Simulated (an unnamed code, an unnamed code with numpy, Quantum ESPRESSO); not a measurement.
# TlCl: Seebeck coefficient, 900 K against p-type doping, fitted and tested on a withheld row

System: TlCl, 1 Tl and 1 Cl in the cell, space group Fm-3m. Cell as run: a = 4.380, b = 4.380, c = 4.380 Å, angles 60.0, 60.0, 60.0°, 2 atoms.

Method: DFT LDA, scalar-relativistic, plane waves, PseudoDojo norm-conserving pseudopotentials (Quantum ESPRESSO 7.5 and the unnamed code). Semilocal functionals usually give gaps that are too small, and light masses that are too light along with them. Spin–orbit coupling is left out, which can shift and split bands of the heavier elements. The cutoff lies under the value recommended for these files.

Boltzmann transport in rigid bands with a constant relaxation time, without phonon drag. Mean of the diagonal.

Computed values, one withheld:

```csv
p-type doping (cm⁻³),"Seebeck coefficient, 900 K (μV/K)"
1.000e17,835.2
1.000e18,637.7
3.000e18,543.2
1.000e19,440.0
3.000e19,347.1
1.000e20,?
3.000e20,169.7
1.000e21,105.7
```

Q: Choose a law, fit it, and give the withheld Seebeck coefficient, 900 K (p-type doping = 1.000e20 cm⁻³).

**Law.** For a non-degenerate semiconductor the Seebeck coefficient moves by (k/e) ln 10 = 198 μV/K for each decade of carriers, a straight line in log10 n. Only rows with |S| over 200 μV/K (a picked bound, near the onset of degeneracy) and past any maximum of |S| are used. In symbols, S = c0 + c1 log10 n, with Seebeck coefficient, 900 K in μV/K.

**Fit.** Least squares on 5 rows: the means are 18.3908 for log10 n and 560.64 for the value; the sums about the means are Sxx = 3.64543 and Sxy = -718.917. So c1 = Sxy/Sxx = -197.21 and c0 = 560.64 − c1 × 18.3908 = 4187.5.

```csv
p-type doping (cm⁻³),log10 n,computed,fit,computed − fit
1.000e17,17,835.2,834.93,0.27
1.000e18,18,637.7,637.72,-0.02
3.000e18,18.477,543.2,543.65,-0.45
1.000e19,19,440.0,440.51,-0.51
3.000e19,19.477,347.1,346.44,0.66
```

The slope is -197 μV/K a decade, 99 % of the non-degenerate 198.

**Prediction.** At p-type doping = 1.000e20 cm⁻³, log10 n = 20, so the law predicts 243.30 μV/K. The computed value is 249.3 μV/K, 6.00 above the prediction (2.5 % of it). The row lies beyond the fitted rows, so this is an extrapolation. The miss is 14 times the rms residual of the fit, 0.44.

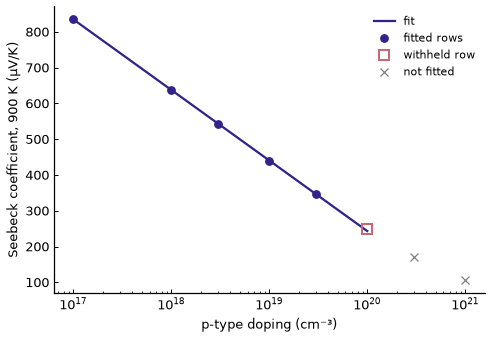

The rows, the fitted law and the withheld row.

Measured cost of this study's runs, whether or not they are used above (unnamed code, LDA, TlCl, 2 atoms, cutoff 843.5 eV), all on 4 threads of Arm Neoverse V2, shared host:

| run | k-mesh | dense mesh | wall time |
| --- | --- | --- | --- |
| SCF | 6×6×6 | – | 0.42 s |
| SCF | 8×8×8 | – | 0.94 s |
| SCF, dense-mesh levels and bands, from a saved state | 8×8×8 | 18×18×18 | 4.4 s |
| SCF and states at listed k-points, from a saved state | 8×8×8 | – | 2.5 s |

[Launcher and loader lines and one remark on files are left out of these logs.]

[Logs are printed without paths, hosts, clocks, repeated set-up lines and the standing remarks that a program may print on its own settings, such as how far it seeks lower states.]

[Hosts, paths, dates, database ids (printed as entryN), source tags and the programs' standing remarks are cut or masked in the printed files.]
